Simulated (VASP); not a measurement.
# Counting the atoms in a cell of AuSb₂

AuSb₂, cubic, space group Fm3̄m (No. 225); a = 6.771 Å. The picture shows the structure after relaxing cell and atoms with PBEsol in VASP.

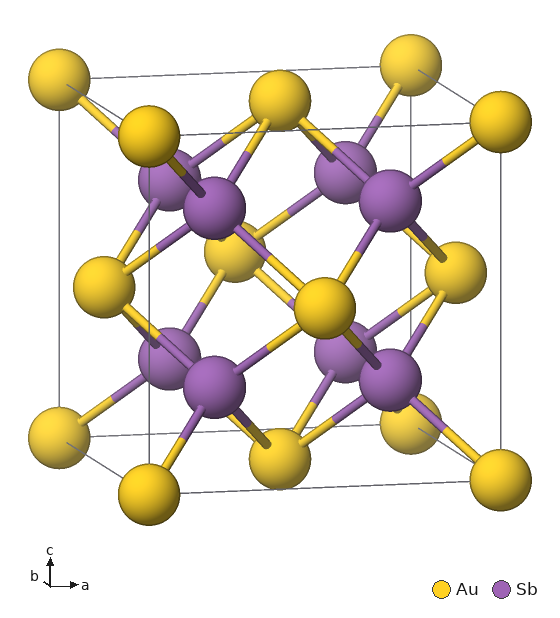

An atom on a face belongs half to this cell, one on an edge a quarter and one at a corner an eighth, since the neighbouring cells share it. That gives:

| element | place | drawn | share of each | atoms |
| --- | --- | --- | --- | --- |
| Au | at a corner | 8 | 1/8 | 1 |
| Au | on a face | 6 | 1/2 | 3 |
| Sb | inside | 8 | 1 | 8 |

So the cell holds 4 Au and 8 Sb, which is four formula units of AuSb₂.

Its volume is 310.42 Å³ and the atoms in it weigh 1761.95 u, so the density is 1761.95 × 1.6605 / 310.42 = 9.43 g/cm³.

Measured cost: 4 min on 4 MPI ranks of AMD EPYC 7R43 (Zen 3), shared host (VASP, cell relaxation, PBEsol, Sb2Au, 3 atoms, k-mesh 12×12×12, cutoff 520 eV).
